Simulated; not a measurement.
# SiF− (singlet): correlated methods under varied settings at distance Si1–F2 = 2.349 Å

Aim: run SiF− (singlet) at one geometry under a spread of methods and options, and see what each costs and gives.

Computed with an electronic-structure code, Gaussian basis. Level: the settings change from run to run.

35 further runs of the same task are left out: 18 for a known fault of the program, 2 for a mislabelled method, 9 that didn't finish, 6 set aside as unsound or not needed.

### Step 1. The geometry

The geometry derives from a PBE0/def2-TZVPD stationary point (not a proven minimum). One bond is set to the value named and the two fragments are kept rigid.

2 atoms, charge -1, spin multiplicity 1.

Atoms are counted from 1 here; the program's logs count them from 0.

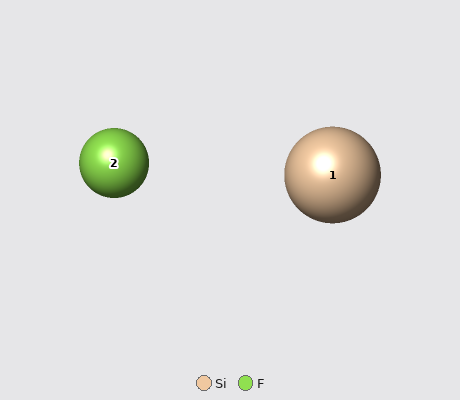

The geometry (silicon light orange, fluorine green); atoms are numbered from 1 in the order of the file.

### Step 2. CCSD on UHF/cc-pVDZ

The input, in.yaml:

```yaml
crystal:
  periodic: [false, false, false]
  atoms:
    - {symbol: Si, position_ang: [0.000000, 0.000000, 0.000000]}
    - {symbol: F, position_ang: [0.000000, 0.000000, 2.349000]}
basis:
  gaussian: {orbitals: cc-pVDZ}
total_charge: -1
magnetization: {spin_polarized: true, initial_magnetization: 0}
correlation: {method: ccsd, electrons: valence}
```

On the command line:

```sh
$ dft run in.yaml --threads 1 --pin off --events-out ev --progress --plain --max-ram 2393MiB
```

Standard output:

```text
Functional definition: HF
  name "HF"
  cite "Fock, Z. Phys. 61, 126 (1930) doi:10.1007/BF01340294"
  parent pbe
  exchange = exact_x
  correlation = 0
316 factors; integrals over basis functions are off by at most 1.0e-3 eV
mean field evaluation 1: about -10564.3398 eV, gradient 1.1e1 eV
mean field evaluation 2: about -10564.3415 eV, gradient 1.1e1 eV
mean field evaluation 4: about -10564.8900 eV, gradient 8.1e-1 eV
mean field evaluation 8: about -10564.8982 eV, gradient 9.7e-4 eV
mean field evaluation 16: about -10566.1966 eV, gradient 7.3e-1 eV
mean field evaluation 32: about -10566.2105 eV, gradient 3.2e-1 eV
mean field evaluation 64: about -10566.2129 eV, gradient 4.6e-3 eV
mean field evaluation 96: about -10562.5086 eV, gradient 1.2e-6 eV
mean field evaluation 128: about -10562.5086 eV, gradient 1.8e-6 eV
mean field evaluation 160: about -10564.8988 eV, gradient 1.2e-2 eV
mean field evaluation 192: about -10562.8602 eV, gradient 2.0e0 eV
mean field evaluation 224: about -10562.5648 eV, gradient 4.9e0 eV
mean field evaluation 256: about -10562.7104 eV, gradient 3.5e0 eV
mean field evaluation 288: about -10563.3529 eV, gradient 3.3e0 eV
mean field evaluation 320: about -10562.9085 eV, gradient 1.5e0 eV
mean field evaluation 352: about -10562.9341 eV, gradient 2.2e0 eV
mean field evaluation 384: about -10562.4722 eV, gradient 5.9e0 eV
mean field evaluation 416: about -10562.5674 eV, gradient 5.1e0 eV
mean field evaluation 448: about -10562.9607 eV, gradient 1.5e0 eV
mean field evaluation 480: about -10562.9555 eV, gradient 1.3e0 eV
mean field evaluation 512: about -10563.3708 eV, gradient 3.3e0 eV
mean field evaluation 544: about -10563.3708 eV, gradient 3.3e0 eV
mean field -10566.21293390 eV, -388.3011632843 hartree, gradient 9.3e-7 eV, S^2 1.031366; 8 other end points of the search recorded, 0 dependent functions left out
determinant -10566.21293390 eV, -388.3011632843 hartree, with singles and doubles -10573.50607731 eV, -388.5691813611 hartree
determinant -10564.89820919 eV, -388.2528480426 hartree, with singles and doubles -10572.69926454 eV, -388.5395315388 hartree
determinant -10562.50856493 eV, -388.1650302359 hartree, with singles and doubles -10568.78904942 eV, -388.3958337836 hartree
6 core orbitals not correlated: weight in the atoms' cores, before any rotation towards them, 1.000 or more for the frozen orbitals, at most 0.000 for the correlated occupied ones
reference -10566.21293390 eV, -388.3011632843 hartree; 6, 6 occupied and 20, 20 virtual orbitals, 316 factors
second order -6.72718353 eV of doubles, -0.00000000 eV of singles
cycle   1  -7.29989125 eV  change   -6.7e-3 eV  update   1.1e-2
cycle   2  -7.30575807 eV  change   -5.9e-3 eV  update   9.8e-3
cycle   3  -7.32802537 eV  change   -2.2e-2 eV  update   8.0e-3
cycle   4  -7.33541093 eV  change   -7.4e-3 eV  update   2.7e-3
cycle   5  -7.34149393 eV  change   -6.1e-3 eV  update   1.0e-3
cycle   6  -7.34292895 eV  change   -1.4e-3 eV  update   4.5e-4
cycle   7  -7.34310340 eV  change   -1.7e-4 eV  update   1.5e-4
cycle   8  -7.34300290 eV  change    1.0e-4 eV  update   8.0e-5
cycle   9  -7.34297627 eV  change    2.7e-5 eV  update   2.1e-5
cycle  10  -7.34297972 eV  change   -3.4e-6 eV  update   8.1e-6
WARN: the results are in doubt because among natural orbitals full CI differs from the method by +0.359 eV
Total energy: -10573.55591361 eV, -388.5710128117 hartree
In doubt: among natural orbitals full CI differs from the method by +0.359 eV
```

Run time: 2.4 s. Hardware: 1 thread of Arm Neoverse V2, shared host.

From the report: ⟨S²⟩ of the determinant 1.031 (pure singlet: 0.00); correlation -7.3430 eV; T1 0.026; largest double amplitude 0.26. The determinant is far from a pure spin state, so its energy mixes those of several spin states (harmless only where they are near-degenerate, as at dissociation). Mind the lines of doubt at the end of the log.

### Step 3. CCSDT(Q) on RHF/def2-SVP

The input, in.yaml:

```yaml
crystal:
  periodic: [false, false, false]
  atoms:
    - {symbol: Si, position_ang: [0.000000, 0.000000, 0.000000]}
    - {symbol: F, position_ang: [0.000000, 0.000000, 2.349000]}
basis:
  gaussian: {orbitals: def2-SVP}
total_charge: -1
magnetization: {spin_polarized: false}
correlation: {method: ccsdt_q, electrons: outside_noble_gas}
accuracy: high
```

The command is unchanged.

Standard output:

```text
Functional definition: HF
  name "HF"
  cite "Fock, Z. Phys. 61, 126 (1930) doi:10.1007/BF01340294"
  parent pbe
  exchange = exact_x
  correlation = 0
476 factors; integrals over basis functions are off by at most 4.0e-9 eV
mean field evaluation 1: about -10559.2813 eV, gradient 1.5e1 eV
mean field evaluation 2: about -10559.2804 eV, gradient 1.5e1 eV
mean field evaluation 4: about -10559.7846 eV, gradient 1.1e0 eV
mean field evaluation 8: about -10559.7919 eV, gradient 2.0e-4 eV
mean field evaluation 16: about -10559.7837 eV, gradient 1.1e0 eV
mean field evaluation 32: about -10559.4859 eV, gradient 7.1e0 eV
mean field evaluation 64: about -10559.7743 eV, gradient 1.7e0 eV
mean field -10559.79188062 eV, -388.0651939288 hartree, gradient 3.1e-8 eV, S^2 0.000000; 3 other end points of the search recorded, 0 dependent functions left out; unrestricted orbitals would lower it
mean field evaluation 96: about -10559.9659 eV, gradient 5.9e0 eV
unrestricted determinant -10561.10401668 eV, -388.1134140396 hartree, S^2 1.0249
6 core orbitals not correlated: weight in the atoms' cores, before any rotation towards them, 1.000 or more for the frozen orbitals, at most 0.000 for the correlated occupied ones
reference -10559.79188062 eV, -388.0651939288 hartree; 6, 6 occupied and 20, 20 virtual orbitals, 476 factors
second order -7.06457873 eV of doubles, -0.00000000 eV of singles
cycle   1  -7.26203079 eV  change   -2.0e-1 eV  update   1.2e-1
cycle   2  -7.54603769 eV  change   -2.8e-1 eV  update   8.3e-2
cycle   3  -7.78644735 eV  change   -2.4e-1 eV  update   4.9e-2
cycle   4  -7.83240350 eV  change   -4.6e-2 eV  update   3.2e-2
cycle   5  -7.83327608 eV  change   -8.7e-4 eV  update   2.3e-2
cycle   6  -7.84009845 eV  change   -6.8e-3 eV  update   2.1e-2
cycle   7  -7.86196103 eV  change   -2.2e-2 eV  update   1.9e-2
cycle   8  -7.90353151 eV  change   -4.2e-2 eV  update   1.8e-2
cycle   9  -7.93753346 eV  change   -3.4e-2 eV  update   1.7e-2
cycle  10  -7.99990166 eV  change   -6.2e-2 eV  update   1.5e-2
cycle  11  -7.99742424 eV  change    2.5e-3 eV  update   1.1e-2
cycle  12  -8.02303438 eV  change   -2.6e-2 eV  update   1.0e-2
cycle  13  -8.06210537 eV  change   -3.9e-2 eV  update   6.6e-3
cycle  14  -8.06079468 eV  change    1.3e-3 eV  update   2.1e-3
cycle  15  -8.06876155 eV  change   -8.0e-3 eV  update   1.5e-3
cycle  16  -8.06739999 eV  change    1.4e-3 eV  update   1.3e-3
cycle  17  -8.06626531 eV  change    1.1e-3 eV  update   3.3e-4
cycle  18  -8.06652663 eV  change   -2.6e-4 eV  update   2.6e-4
cycle  19  -8.06672340 eV  change   -2.0e-4 eV  update   1.8e-4
cycle  20  -8.06662544 eV  change    9.8e-5 eV  update   1.2e-4
cycle  21  -8.06653839 eV  change    8.7e-5 eV  update   6.1e-5
cycle  22  -8.06657615 eV  change   -3.8e-5 eV  update   5.4e-5
cycle  23  -8.06651586 eV  change    6.0e-5 eV  update   2.8e-5
cycle  24  -8.06649225 eV  change    2.4e-5 eV  update   1.3e-5
cycle  25  -8.06649359 eV  change   -1.3e-6 eV  update   1.0e-5
cycle  26  -8.06649469 eV  change   -1.1e-6 eV  update   6.5e-6
cycle  27  -8.06649910 eV  change   -4.4e-6 eV  update   3.5e-6
cycle  28  -8.06650165 eV  change   -2.5e-6 eV  update   2.1e-6
cycle  29  -8.06650053 eV  change    1.1e-6 eV  update   1.3e-6
cycle  30  -8.06649921 eV  change    1.3e-6 eV  update   7.6e-7
cycle  31  -8.06649840 eV  change    8.0e-7 eV  update   5.4e-7
cycle  32  -8.06649826 eV  change    1.5e-7 eV  update   2.9e-7
cycle  33  -8.06649781 eV  change    4.5e-7 eV  update   1.7e-7
cycle  34  -8.06649779 eV  change    2.0e-8 eV  update   1.0e-7
cycle  35  -8.06649791 eV  change   -1.2e-7 eV  update   7.7e-8
cycle  36  -8.06649804 eV  change   -1.3e-7 eV  update   5.4e-8
cycle  37  -8.06649811 eV  change   -6.6e-8 eV  update   3.2e-8
cycle  38  -8.06649816 eV  change   -5.1e-8 eV  update   3.0e-8
cycle  39  -8.06649816 eV  change   -5.2e-9 eV  update   1.6e-8
cycle  40  -8.06649816 eV  change   9.0e-10 eV  update   7.5e-9
cycle  41  -8.06649817 eV  change   -5.0e-9 eV  update   3.9e-9
cycle  42  -8.06649818 eV  change   -1.0e-8 eV  update   2.8e-9
cycle  43  -8.06649818 eV  change    1.5e-9 eV  update   1.8e-9
cycle  44  -8.06649818 eV  change  -4.0e-10 eV  update   1.2e-9
cycle  45  -8.06649818 eV  change   -2.6e-9 eV  update  8.3e-10
cycle  46  -8.06649818 eV  change   -1.3e-9 eV  update  6.8e-10
cycle  47  -8.06649818 eV  change  -2.7e-10 eV  update  5.4e-10
cycle  48  -8.06649818 eV  change  -2.8e-10 eV  update  3.3e-10
perturbative correction -0.05598054 eV, -0.0020572469 hartree
WARN: these amplitudes may be one of several solutions (largest doubles amplitude 0.90, level shift 0.00 eV)
Total energy: -10567.91435934 eV, -388.3636895162 hartree
```

It took 3.7 s on 1 thread of Arm Neoverse V2, shared host.

From the report: correlation -8.1225 eV; T1 0.024; largest double amplitude 0.90. The report flags that the cluster equations may have other roots.

### Step 4. HF/6-31G*

The input, in.yaml:

```yaml
crystal:
  periodic: [false, false, false]
  atoms:
    - {symbol: Si, position_ang: [0.000000, 0.000000, 0.000000]}
    - {symbol: F, position_ang: [0.000000, 0.000000, 2.349000]}
basis:
  gaussian: {orbitals: "6-31G*"}
total_charge: -1
magnetization: {spin_polarized: true, initial_magnetization: 0}
hamiltonian: {xc: hf}
output: {orbitals: {seedname: orbitals}}
```

Same command.

Standard output:

```text
Functional definition: HF
  name "HF"
  cite "Fock, Z. Phys. 61, 126 (1930) doi:10.1007/BF01340294"
  parent pbe
  exchange = exact_x
  correlation = 0
290 factors; integrals over basis functions are off by at most 5.6e-4 eV
mean field evaluation 1: about -10563.4482 eV, gradient 1.1e1 eV
mean field evaluation 2: about -10563.4694 eV, gradient 1.1e1 eV
mean field evaluation 4: about -10564.0406 eV, gradient 8.9e-1 eV
mean field evaluation 8: about -10564.0508 eV, gradient 2.3e-3 eV
mean field evaluation 16: about -10564.0768 eV, gradient 3.5e-1 eV
mean field evaluation 32: about -10564.7679 eV, gradient 1.7e0 eV
mean field evaluation 64: about -10562.2386 eV, gradient 2.4e0 eV
mean field evaluation 96: about -10556.0276 eV, gradient 3.6e1 eV
mean field evaluation 128: about -10560.2793 eV, gradient 1.8e1 eV
mean field evaluation 160: about -10563.1067 eV, gradient 2.5e1 eV
mean field -10565.24438488 eV, -388.2655697647 hartree, gradient 1.7e-5 eV, S^2 1.015358; 5 other end points of the search recorded, 0 dependent functions left out
reference -10565.24438488 eV, -388.2655697647 hartree; 12, 12 occupied and 22, 22 virtual orbitals, 290 factors
Total energy: -10565.24438488 eV, -388.2655697647 hartree
```

Wall time 0.39 s (1 thread of Arm Neoverse V2, shared host).

From the report: ⟨S²⟩ of the determinant 1.015 (pure singlet: 0.00). The determinant is far from a pure spin state, so its energy mixes those of several spin states (harmless only where they are near-degenerate, as at dissociation).

### Step 5. BCCD on RHF/6-31G*

The input, in.yaml:

```yaml
crystal:
  periodic: [false, false, false]
  atoms:
    - {symbol: Si, position_ang: [0.000000, 0.000000, 0.000000]}
    - {symbol: F, position_ang: [0.000000, 0.000000, 2.349000]}
basis:
  gaussian: {orbitals: "6-31G*", fitting: {mean_field: def2-universal-jkfit}}
total_charge: -1
magnetization: {spin_polarized: false}
correlation: {method: bccd, electrons: all}
scf: {omitted_lower_state_checks: [cluster_reference]}
output: {forces: true}
```

The command is unchanged.

Standard output:

```text
Functional definition: HF
  name "HF"
  cite "Fock, Z. Phys. 61, 126 (1930) doi:10.1007/BF01340294"
  parent pbe
  exchange = exact_x
  correlation = 0
these checks for a lower state are left out or cut short: cluster_reference
205 factors; integrals over basis functions are off by at most 4.1e-2 eV
mean field evaluation 1: about -10563.4588 eV, gradient 1.6e1 eV
mean field evaluation 2: about -10563.8981 eV, gradient 9.8e0 eV
mean field evaluation 4: about -10564.0477 eV, gradient 3.8e-1 eV
mean field evaluation 8: about -10542.4282 eV, gradient 5.3e1 eV
mean field evaluation 16: about -10564.0489 eV, gradient 6.8e-7 eV
mean field -10564.04891534 eV, -388.2216370690 hartree, gradient 2.2e-6 eV, S^2 0.000000; 3 other end points of the search recorded, 0 dependent functions left out; unrestricted orbitals would lower it
reference -10564.04891534 eV, -388.2216370690 hartree; 12, 12 occupied and 22, 22 virtual orbitals, 205 factors
second order -6.98230367 eV of doubles, -0.00000000 eV of singles
cycle   1  -7.03614791 eV  change   -5.4e-2 eV  update   1.2e-1
cycle   2  -7.31432810 eV  change   -2.8e-1 eV  update   6.6e-2
cycle   3  -7.43535193 eV  change   -1.2e-1 eV  update   3.9e-2
cycle   4  -7.43176238 eV  change    3.6e-3 eV  update   1.9e-2
cycle   5  -7.42041447 eV  change    1.1e-2 eV  update   1.6e-2
cycle   6  -7.44208558 eV  change   -2.2e-2 eV  update   1.2e-2
cycle   7  -7.46158009 eV  change   -1.9e-2 eV  update   8.4e-3
cycle   8  -7.46606830 eV  change   -4.5e-3 eV  update   4.5e-3
cycle   9  -7.47124708 eV  change   -5.2e-3 eV  update   2.2e-3
cycle  10  -7.47321974 eV  change   -2.0e-3 eV  update   8.4e-4
cycle  11  -7.47253394 eV  change    6.9e-4 eV  update   4.7e-4
cycle  12  -7.47262589 eV  change   -9.2e-5 eV  update   2.9e-4
cycle  13  -7.47244314 eV  change    1.8e-4 eV  update   1.2e-4
cycle  14  -7.47241801 eV  change    2.5e-5 eV  update   3.9e-5
cycle  15  -7.47244983 eV  change   -3.2e-5 eV  update   1.6e-5
cycle  16  -7.47246051 eV  change   -1.1e-5 eV  update   9.4e-6
cycle  17  -7.47246519 eV  change   -4.7e-6 eV  update   4.3e-6
cycle  18  -7.47246708 eV  change   -1.9e-6 eV  update   2.5e-6
cycle  19  -7.47246607 eV  change    1.0e-6 eV  update   1.4e-6
WARN: the results are in doubt because among natural orbitals full CI differs from the method by -0.091 eV
the calculation of the forces begins
Total energy: -10571.52138141 eV, -388.4962451321 hartree
Atom 0 at     0.000000     0.000000     0.000000 Å, force     0.000000     0.000000     2.860757 eV/Å
Atom 1 at     0.000000     0.000000     2.349000 Å, force    -0.000000    -0.000000    -2.860757 eV/Å
Dipole moment:    -0.000000    -0.000000    -0.322920 e Å
In doubt: among natural orbitals full CI differs from the method by -0.091 eV
Checks for a lower state left out: cluster_reference
```

Run time: 1.1 s. Hardware: 1 thread of Arm Neoverse V2, shared host.

From the report: correlation -7.4725 eV; largest double amplitude 0.30. Mind the lines of doubt at the end of the log.

### Step 6. CCSD(T) on UHF/pcseg-2

The input, in.yaml:

```yaml
crystal:
  periodic: [false, false, false]
  atoms:
    - {symbol: Si, position_ang: [0.000000, 0.000000, 0.000000]}
    - {symbol: F, position_ang: [0.000000, 0.000000, 2.349000]}
basis:
  gaussian: {orbitals: pcseg-2}
total_charge: -1
magnetization: {spin_polarized: true, initial_magnetization: 0}
correlation: {method: ccsd_t, electrons: outside_noble_gas}
```

Same command.

Standard output:

```text
Functional definition: HF
  name "HF"
  cite "Fock, Z. Phys. 61, 126 (1930) doi:10.1007/BF01340294"
  parent pbe
  exchange = exact_x
  correlation = 0
395 factors; integrals over basis functions are off by at most 1.5e-3 eV
mean field evaluation 1: about -10565.4357 eV, gradient 1.5e1 eV
mean field evaluation 2: about -10565.4404 eV, gradient 1.5e1 eV
mean field evaluation 4: about -10566.3837 eV, gradient 1.1e0 eV
mean field evaluation 8: about -10566.3989 eV, gradient 7.8e-5 eV
mean field evaluation 16: about -10566.4478 eV, gradient 4.1e-1 eV
mean field evaluation 32: about -10566.5019 eV, gradient 5.1e-2 eV
mean field evaluation 64: about -10566.3989 eV, gradient 1.7e-5 eV
mean field evaluation 96: about -10563.6776 eV, gradient 5.2e0 eV
mean field evaluation 128: about -10565.8899 eV, gradient 2.2e-1 eV
mean field evaluation 160: about -10565.0220 eV, gradient 4.0e0 eV
mean field evaluation 192: about -10567.5955 eV, gradient 3.2e-6 eV
mean field evaluation 224: about -10564.1979 eV, gradient 1.4e0 eV
mean field evaluation 256: about -10566.3989 eV, gradient 2.5e-3 eV
mean field evaluation 288: about -10565.7190 eV, gradient 3.0e0 eV
mean field evaluation 320: about -10562.5299 eV, gradient 7.2e-2 eV
mean field evaluation 352: about -10561.8618 eV, gradient 4.1e-3 eV
mean field evaluation 384: about -10563.6696 eV, gradient 8.4e-2 eV
mean field evaluation 416: about -10564.2820 eV, gradient 1.3e0 eV
mean field evaluation 448: about -10563.4329 eV, gradient 2.0e-3 eV
mean field evaluation 480: about -10565.8908 eV, gradient 2.8e-2 eV
mean field evaluation 512: about -10563.1960 eV, gradient 7.1e0 eV
mean field evaluation 544: about -10563.6665 eV, gradient 3.0e-1 eV
mean field evaluation 576: about -10563.6697 eV, gradient 3.0e-3 eV
mean field evaluation 608: about -10566.3986 eV, gradient 1.5e-1 eV
mean field evaluation 640: about -10565.8899 eV, gradient 2.2e-1 eV
mean field evaluation 672: about -10567.5952 eV, gradient 9.2e-2 eV
mean field evaluation 704: about -10567.5955 eV, gradient 1.4e-2 eV
mean field evaluation 736: about -10563.6697 eV, gradient 2.8e-3 eV
mean field evaluation 768: about -10564.0046 eV, gradient 1.5e0 eV
mean field evaluation 800: about -10563.7536 eV, gradient 6.6e0 eV
mean field evaluation 832: about -10565.8895 eV, gradient 3.2e-1 eV
mean field evaluation 864: about -10563.3419 eV, gradient 1.0e-3 eV
mean field evaluation 896: about -10563.3419 eV, gradient 1.0e-3 eV
mean field -10567.59552735 eV, -388.3519726567 hartree, gradient 2.7e-6 eV, S^2 1.022189; 11 other end points of the search recorded, 0 dependent functions left out
determinant -10567.59552735 eV, -388.3519726567 hartree, with singles and doubles -10576.81654657 eV, -388.6908388627 hartree
determinant -10565.89078561 eV, -388.2893245531 hartree, with singles and doubles -10575.27132968 eV, -388.6340531895 hartree
determinant -10563.66972880 eV, -388.2077022208 hartree, with singles and doubles -10571.49989649 eV, -388.4954555760 hartree
determinant -10566.39889591 eV, -388.3079972622 hartree, with singles and doubles -10576.09023832 eV, -388.6641475268 hartree
6 core orbitals not correlated: weight in the atoms' cores, before any rotation towards them, 1.000 or more for the frozen orbitals, at most 0.000 for the correlated occupied ones
reference -10567.59552735 eV, -388.3519726567 hartree; 6, 6 occupied and 52, 52 virtual orbitals, 395 factors
second order -8.86834760 eV of doubles, -0.00000000 eV of singles
cycle   1  -9.20663198 eV  change    -1.0e0 eV  update   2.0e-2
cycle   2  -9.22451079 eV  change   -1.8e-2 eV  update   9.4e-3
cycle   3  -9.22930452 eV  change   -4.8e-3 eV  update   8.1e-3
cycle   4  -9.23628778 eV  change   -7.0e-3 eV  update   7.0e-3
cycle   5  -9.25026675 eV  change   -1.4e-2 eV  update   4.8e-3
cycle   6  -9.25628429 eV  change   -6.0e-3 eV  update   2.2e-3
cycle   7  -9.25799938 eV  change   -1.7e-3 eV  update   8.9e-4
cycle   8  -9.25825860 eV  change   -2.6e-4 eV  update   3.7e-4
cycle   9  -9.25843138 eV  change   -1.7e-4 eV  update   1.8e-4
cycle  10  -9.25832499 eV  change    1.1e-4 eV  update   8.9e-5
cycle  11  -9.25832239 eV  change    2.6e-6 eV  update   4.2e-5
cycle  12  -9.25833397 eV  change   -1.2e-5 eV  update   1.8e-5
cycle  13  -9.25833777 eV  change   -3.8e-6 eV  update   7.8e-6
perturbative correction -0.37074137 eV, -0.0136244941 hartree
WARN: the results are in doubt because among natural orbitals full CI differs from the method by +0.986 eV
Total energy: -10577.22460649 eV, -388.7058347882 hartree
In doubt: among natural orbitals full CI differs from the method by +0.986 eV
```

Run time: 7 s. Hardware: 1 thread of Arm Neoverse V2, shared host.

From the report: ⟨S²⟩ of the determinant 1.022 (pure singlet: 0.00); correlation -9.6291 eV; T1 0.020; largest double amplitude 0.22. The determinant is far from a pure spin state, so its energy mixes those of several spin states (harmless only where they are near-degenerate, as at dissociation). Mind the lines of doubt at the end of the log.

### Step 7. The runs in one table

 † marks a result that the program doubts.

```csv
level,correlated,functions,energy (eV),time
CCSD on UHF/cc-pVDZ †,valence,32,-10573.5559,2.4 s
CCSDT(Q) on RHF/def2-SVP †,outside noble gas,32,-10567.9144,3.7 s
HF/6-31G*,,34,-10565.2444,0.39 s
BCCD on RHF/6-31G* †,all,34,-10571.5214,1.1 s
CCSD(T) on UHF/pcseg-2 †,outside noble gas,64,-10577.2246,7 s
```

### Step 8. Results

| quantity | value |
| --- | --- |
| runs | 5 |
| quickest | HF/6-31G*, 0.39 s |
| slowest | CCSD(T) on UHF/pcseg-2 †, 7 s |

**Reading.** Total energies in different bases, with other cores or another treatment of relativity can't be set against each other. CCSD(T) on UHF/pcseg-2 † took 18 times as long as HF/6-31G*; the jobs differ in more than the method.
